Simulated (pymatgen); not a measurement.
# X-ray and neutron powder patterns of BaCd₂Sb₂

BaCd₂Sb₂ (space group P3̄m1, No. 164), with a = 4.831 Å and c = 8.159 Å (computed by DFT). The two patterns below are simulations from the same structure, for Cu Kα radiation (1.5418 Å) and neutrons of 1.594 Å (without magnetic scattering). The axis Q = 4π sin θ/λ doesn’t depend on the wavelength, so lines of the same planes stand at the same place.

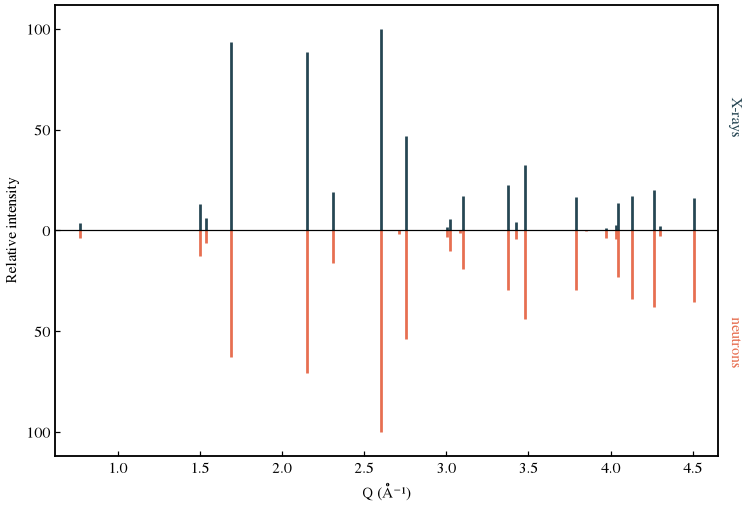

(110), at d = 2.416 Å, is the strongest line with both in the range shown. (101) goes from 93 % with X-rays to 63 % with neutrons. X-rays scatter from electrons, so Ba with 56 of them outweighs Cd with 48, and the atoms' scattering falls off towards high Q. Neutrons scatter from nuclei, without such a fall-off, and with scattering lengths that have nothing to do with the number of electrons: 5.1 fm for Ba, 5.6 fm for Sb and 4.9 fm for Cd. The X-ray pattern was computed with B factors of 0.3 to 0.5 Å², the neutron pattern with B factors of 0.4 to 0.5 Å². Both patterns are scaled to their strongest line in the range shown; lines under about 1 % are missing. The run says nothing on whether this crystal structure is the stable one.

Measured cost of the runs behind these results (pymatgen, BaCd2Sb2), all on 1 thread of AMD EPYC 7R43 (Zen 3), shared host:

| run | wall time |
| --- | --- |
| X-ray powder pattern | 2.5 s |
| neutron powder pattern | 2.4 s |
